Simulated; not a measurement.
# Sr_Mg in MgF2 (P4_2/mnm), charge +1, part 2 of 2

One charge state (+1) of a substitutional impurity in MgF2 (P4_2/mnm), run in a cell of 72 host atoms with 1 Mg taken out and 1 Sr put in.

Plane-wave PAW DFT, PBEsol; relaxation and single points of a defect supercell at fixed charge in a uniform background.

So far: Starting point; Relaxing the atoms, PBEsol.

## 3. Levels and charges at this geometry

Level of this step: plane-wave PAW DFT, PBEsol; single point of a charged defect supercell on the structure relaxed with PBEsol; PAW set soft_1.

The relaxed structure is kept and the sampling changed to a 2×2×2 shifted mesh. This run also reports how far each state near the gap is spread, and the spin density at the nuclei.

The sampling is now a 2×2×2 shifted mesh.

qp1_M1.point/input.yaml reads:

```yaml
crystal:
  checkpoint: "../qp1_M1.relax.run"
  host: checkpoint
total_charge: 1
basis:
  ecutwfc: 420
  xc_grid: 2
hamiltonian:
  xc: pbesol
  pseudopotentials: { kind: paw, paw: { folder: soft_1 }, xc_functional: pbe }
kpoints:
  mp_grid: { grid: [2, 2, 2], shift: [0.5, 0.5, 0.5] }
magnetization:
  spin_polarized: true
  initial_magnetization: 1
  spin_locking: { lock_magnetization: hard }
scf:
  occupations: { method: fermi_dirac, width: 0.01 }
  max_iter: 60
output:
  forces: true
  eigenvalues: true
  charged_corrections:
    epsilon: [2.03, 2.03, 2.06]
    static_epsilon: [5.73, 5.73, 4.84]
    defect_position: [0.5, 0.5, 0.666667]
  eigenstates: { localisation: true }
  populations: true
  efg: {}
checkpoint:
  read: "../qp1_M1.relax.run"
  write: "../qp1_M1.point.run"
  compress: false
  write_wavefunctions: false
  write_every: 100000
```

On the command line:

```bash
$ dft run input.yaml --threads 4 --pin off --max-ram 7536MiB --backend cpu --events-out ev --progress --plain --runs-dir out
```

Numbers of over 12 decimals in the logs are rounded to 6 here.

Log:

```text
[...]
crystal.checkpoint: the structure is that of <dir>, a `relax` run, at its step 5: its result, under pbesol at a charge of 1 e; 72 atoms read, 0 with a starting moment; crystal.structure_sha256 for this input is
Sr: output.efg is read without spin–orbit coupling, which moves field gradients at and beside such atoms by some per cent and up to a factor of two; PAW files take it under magnetization.noncollinear and magnetization.spin_orbit
[...]
Crystal: 72 atoms, lattice volume = 791.292 Å³
Basis set: ecut = 420 eV, 15483 PW (Γ), exchange–correlation on 128×128×128 points (8 copies of the dense FFT grid, shifted against one another)
Bands: 360, of which v1, the nominal top of the filled ones, is band 288 counted from 1 (287 counted from 0)
Symmetry: 1 space group operations
[...]
k-points: 4 of 8 (time reversal used)
[...]
Stability of the state it starts from, as read at its close in the collinear treatment: not read negative (Ritz values of 1 − χ₀K, real part plus size of imaginary part, from 1.0 to 1.2, by its mixing steps under no symmetry); [...]
Starting moments: Σ|m| = 1 μB on 72 of 72 sites; this step starts from the density that it was given
[...]
iter 1 solved again at ethr=7.80e-7 eV; its pass at ethr=3.10e-3 eV (dr2=4.48e-3 eV) is discarded
[...]
SCF iter   9: F=-86013.079842 eV  HF=-86013.079842 eV  |F-HF|=8.59e-10  |Δ(HF+E_count)|=   2.65e-9  Δρ=4.84e-7 (↑3.11e-7 ↓4.84e-7)  dr2=3.20e-9  dr2_m=2.91e-10  M=1.000 μB ∫|m|=1.087 μB  ethr=2.47e-12  ⟨swp⟩=2.0  Hψ=5188  notcnv=0
SCF 1 converged in 9 iterations: F = -86013.079842 eV  dr2 = 3.20e-9
[...]
SCF converged after 9 iterations
[...]
Magnetization: 1.0000 μB (288.0000 up, 287.0000 down)
Absolute magnetization: 1.0877 μB (∫|ρ↑−ρ↓|, with the PAW one-centre terms)
[...]
Per-site moments (μB) at R_I (Å): [(-0.000273042, 0.819523), (-0.0001881, 0.811752), (0.028858, 0.822610), [... 69 left out ...]
Free energy (F): -86013.079842 eV
[...]
Internal energy: -86013.079763 eV  (E = F + TS)
E sigma→0 (E₀):  -86013.079802 eV
Entropy (-TS):   -0.000079 eV (-0.001 meV/atom)
Fermi energy:    2.296117 (↑ 6.133384, ↓ 2.257646) eV
[...]
--- Forces (eV/Å), atoms counted from 1 ---
  atom   1  Mg    -0.00324489    -0.00302077     0.00601325
  atom   2  Mg     0.00092139     0.00068475    -0.00186552
  [... 12 atoms left out ...]
  atom  15  F     -0.00096981    -0.00113831     0.00446637
  [... 12 atoms left out ...]
  atom  28  F      0.00503980     0.00809623    -0.00159348
  [... 5 atoms left out ...]
  atom  34  F     -0.00747752    -0.00434750     0.00170912
  [... 13 atoms left out ...]
  atom  48  F      0.00631778     0.00445316    -0.00199131
  [... 4 atoms left out ...]
  atom  53  F      0.00065036     0.00112459    -0.00088075
  atom  54  F     -0.00571628    -0.00807297     0.00213457
  [... 1 atom left out ...]
  atom  56  Mg     0.00434478     0.00596386    -0.00183317
  [... 5 atoms left out ...]
  atom  62  Mg    -0.00596746    -0.00357520     0.00128278
  [... 5 atoms left out ...]
  atom  68  Sr    -0.00060560     0.00065612     0.00033108
  [... 2 atoms left out ...]
  atom  71  F      0.00109091     0.00180440    -0.00360998
  [... 1 atom left out ...]
  max |Σ_I F_I| component: 1.47e-5 eV/Å
--- PAW observables at the nuclei: V_zz in 10²¹ V/m², potentials from the cell's mean, atoms counted from 1 ---
  [... 28 lines on atoms farther from the defect left out ...]
  atom  15  F  V_zz =    +3.645988   η = 0.2922   by run symmetry: allowed
            electrostatic potential = -735.969608 V   contact ρ = 3115.007587 e/Å³   contact ρ_s (e/Å³): all electrons +0.001622, valence +0.021722
  [... 24 lines on atoms farther from the defect left out ...]
  atom  28  F  V_zz =    +4.567619   η = 0.0365   by run symmetry: allowed
[...]
atom  34  F  V_zz =    +4.567167   η = 0.0359   by run symmetry: allowed
[...]
atom  48  F  V_zz =    +4.563910   η = 0.0324   by run symmetry: allowed
[...]
atom  53  F  V_zz =    -3.761040   η = 0.3871   by run symmetry: allowed
[...]
atom  54  F  V_zz =    +4.562110   η = 0.0331   by run symmetry: allowed
[...]
atom  56  Mg V_zz =    +0.693149   η = 0.7615   by run symmetry: allowed
[...]
atom  62  Mg V_zz =    +0.692647   η = 0.7625   by run symmetry: allowed
[...]
atom  68  Sr V_zz =    +7.332826   η = 0.2803   by run symmetry: allowed
[...]
atom  71  F  V_zz =    +3.645792   η = 0.2924   by run symmetry: allowed
[...]
F Makov-Payne    = n/a  (the rows are of the electrons' constant alone; dft place-levels tells what screens the charge)
[...]
--- Band table (eV; the first three rows and the last of 8) ---
[...]
[... further k-points left out ...]
--- Löwdin populations: 72 sites ---
  site symbol       q [e]    m [muB]
     0     Mg      8.3416    -0.0006
     1     Mg      8.3412    -0.0005
  [... 12 atoms left out ...]
    14      F      7.7718     0.0115
  [... 12 atoms left out ...]
    27      F      7.7581     0.0270
  [... 5 atoms left out ...]
    33      F      7.7582     0.0270
  [... 13 atoms left out ...]
    47      F      7.7582     0.0270
  [... 4 atoms left out ...]
    52      F      7.7629     0.0121
    53      F      7.7582     0.0270
  [... 1 atom left out ...]
    55     Mg      8.3439    -0.0006
  [... 5 atoms left out ...]
    61     Mg      8.3439    -0.0006
  [... 5 atoms left out ...]
    67     Sr      8.2179    -0.0002
  [... 2 atoms left out ...]
    70      F      7.7718     0.0115
  [... 1 atom left out ...]
  spilling = 0.004330 (of n_electrons = 575.000000)
```

It took 3.9 min on 4 threads of Arm Neoverse V1, shared host; peak memory 5.3 GiB.

The column dr2 measures how far the density is from self-consistency, as an energy; F and HF (Harris–Foulkes) agree once it is small.

Under PBEsol at a 2×2×2 shifted mesh the largest force component on this structure is 0.01 eV/Å.

From eigenstates.tsv, first k-point; energies on the run's zero. The participation number counts the atoms that a state is spread over, of 72; bands count from 0.

```
spin  band  energy (eV)  occupation  participation  largest share on  share
down   281        2.044        1.00           26.5               F29   0.07
down   282        2.085        1.00           22.1               F45   0.08
down   283        2.091        1.00           21.5               F28   0.07
down   284        2.107        1.00           25.0               F59   0.09
down   285        2.142        1.00           31.7               F34   0.05
down   286        2.161        1.00           24.5               F39   0.07
down   287        2.338        0.00           42.5               F21   0.03
down   288       10.014        0.00           69.9               F33   0.02
down   289       11.213        0.00           53.8               F33   0.03
down   290       11.264        0.00           53.3                F3   0.04
down   291       11.324        0.00           57.5              Sr68   0.03
  up   282        2.019        1.00           23.3               F45   0.07
  up   283        2.028        1.00           21.5               F28   0.08
  up   284        2.042        1.00           28.7                F9   0.06
  up   285        2.068        1.00           34.2                F3   0.05
  up   286        2.081        1.00           26.8               F39   0.07
  up   287        2.261        1.00           44.9               F21   0.03
  up   288       10.007        0.00           69.9               F33   0.02
  up   289       11.204        0.00           53.9               F33   0.03
  up   290       11.255        0.00           53.3                F3   0.04
  up   291       11.316        0.00           57.9              Sr68   0.03
  up   292       12.153        0.00           27.4              Sr68   0.15
```

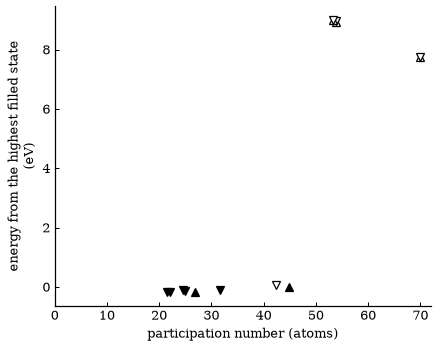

States next to the filling edge at the first k-point: energy against spread. Filled marks are occupied, open marks empty; triangles up and down are the spins.

Under PBEsol at the first k-point of a 2×2×2 shifted mesh, the highest filled state is spin up, spread over 45 of 72 atoms, and the lowest empty one, 0.08 eV above it, is spin down, spread over 42 of 72 atoms.

Löwdin populations of the atoms near the centre, and their excess over far atoms of the same element, which can also hold differences between inequivalent host sites (the log counts sites from 0):

```
atom  distance from the centre (Å)  electrons  excess
Sr68                          0.01      8.218       -
 F15                          2.24      7.772   0.014
 F71                          2.25      7.772   0.014
 F48                          2.31      7.758   0.000
 F28                          2.31      7.758   0.000
 F54                          2.31      7.758   0.000
 F34                          2.32      7.758   0.000
Mg62                          3.15      8.344   0.003
```

The atoms' spheres hold 0.96 of the 1 μB, none over 0.04 μB.

Isotropic hyperfine couplings from the contact spin densities (Fermi contact term with core polarisation, no dipolar part), the largest:

```
atom  isotope  distance from the centre (Å)  contact spin density (e/Å³)  A (MHz)
 F59      19F                          3.66                      0.00814      5.1
  F9      19F                          3.65                      0.00813      5.1
  F3      19F                          3.65                      0.00780      4.9
 F65      19F                          3.65                      0.00779      4.9
  F4      19F                          5.96                      0.00726      4.5
 F58      19F                          5.96                      0.00725      4.5
 F60      19F                          5.97                      0.00723      4.5
  F6      19F                          5.96                      0.00722      4.5
 F21      19F                          4.75                      0.00707      4.4
 F29      19F                          4.74                      0.00706      4.4
```

From the caveats of place-levels on the PBEsol run of this state at a 2×2×2 shifted mesh, each cut to its opening words:

- charge +1 (1 μB): it parts from the run at its places by a charge that spreads by about 3.6 Å along one vector (1.6 Å or more is wide), by its potential at epsilon [2.03, 2.03, [...]
- charge +1 (1 μB): a band-filling correction moves a carrier to the host's band edge, which changes its energy by -0.286 eV
- charge +1 (1 μB): its alignment with the host at atomic sites is doubtful: the mean over the far sites moves by +0.0838 eV from their farther parts to their nearer, more than [...]
- charge +1 (1 μB): its displacements don't fall off away from the defect: farther atoms stand 0.012 Å off the host's places

## 4. What came out

```
charge                                                                 : +1
total moment                                                           : 1.00 μB, locked in the input
energy gained in the first finished relaxation of this state as set up : 5.30 eV, from the randomly displaced start
largest displacement from the ideal sites                              : 0.32 Å
neighbours of Sr68                                                     : F 2.25, F 2.25, F 2.31, F 2.31, F 2.31, F 2.31 Å
move of Sr68 off its site                                              : 0.00 Å
highest filled state at the first k-point                              : spin up, spread over 45 of 72 atoms
lowest empty state at the first k-point                                : 0.08 eV above it, spin down, spread over 42 of 72 atoms
```

What this shows: At charge +1 the cell relaxes by 5.30 eV from its start (a figure that depends in part on that start) in its first finished relaxation; after the last one (PBEsol) atoms stand up to 0.32 Å from the ideal sites; at the first k-point the highest filled state is spread over 45 of 72 atoms and the lowest empty one lies 0.08 eV above it. place-levels (PBEsol) holds charge +1 at 1 μB, and puts (+1/0) at 0.00 eV (with band filling) above the valence top, with a gap of 6.89 eV. The energy fell by 5.296 eV from the randomly displaced start; against the sites as typed, F28 ends farthest off, by 0.32 Å, once the mean shift is taken out. Against a neutral run at the same places, place-levels reads the difference in charge as wide (3.61 Å where it is widest against the cell, wide from 1.61 Å); the carrier so read can be that of either run. Under PBEsol at a 2×2×2 shifted mesh, the place-levels run that reads this state adds a band-filling term of -0.29 eV, which it does where it finds carriers beyond a band edge of the host. Under PBEsol the spin or a carrier reads as spread out; as far as it is, those hyperfine couplings shrink as the cell grows and aren't those of a centre alone. Keep in mind: PBEsol makes the gap too small and tends to spread out bound carriers.

[Logs are printed without paths, hosts, clocks, repeated set-up lines and the standing remarks that a program may print on its own settings, such as how far it seeks lower states.]

[Hosts, paths, dates, database ids (printed as entryN), source tags and the programs' standing remarks are cut or masked in the printed files.]

[A defect's name tells the site on which it was built; relaxed atoms can leave that site.]

[For some hosts the program warned that the k-mesh of the response run may be too coarse for force constants and the static dielectric constant; such warnings are not shown here.]
